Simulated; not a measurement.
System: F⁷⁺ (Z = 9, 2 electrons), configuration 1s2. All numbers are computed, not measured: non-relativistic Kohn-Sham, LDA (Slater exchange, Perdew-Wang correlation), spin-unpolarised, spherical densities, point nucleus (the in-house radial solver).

Wanted: the number of electrons inside radius r (solid) and the radial density 4πr²ρ (dashed).

The count levels off at 2 electrons. Half of them lie within 0.155 bohr, 90 % within 0.313 bohr and 99 % within 0.498 bohr. The radial density has a single maximum, so no shell boundary shows.

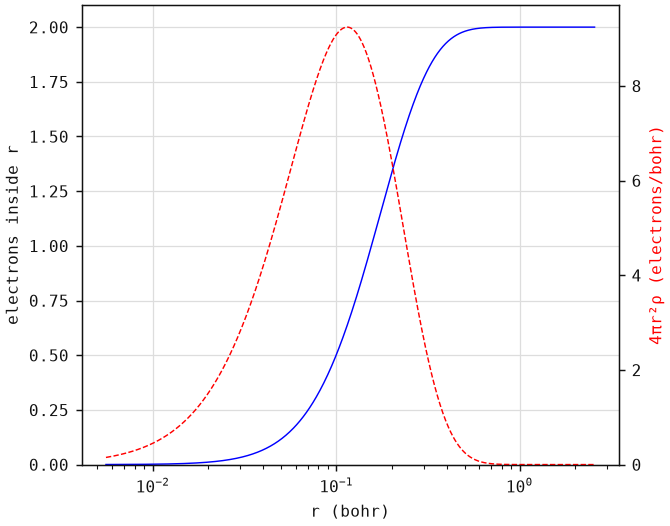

Time and hardware: the run behind this took 0.04 s on one thread (processor not recorded).
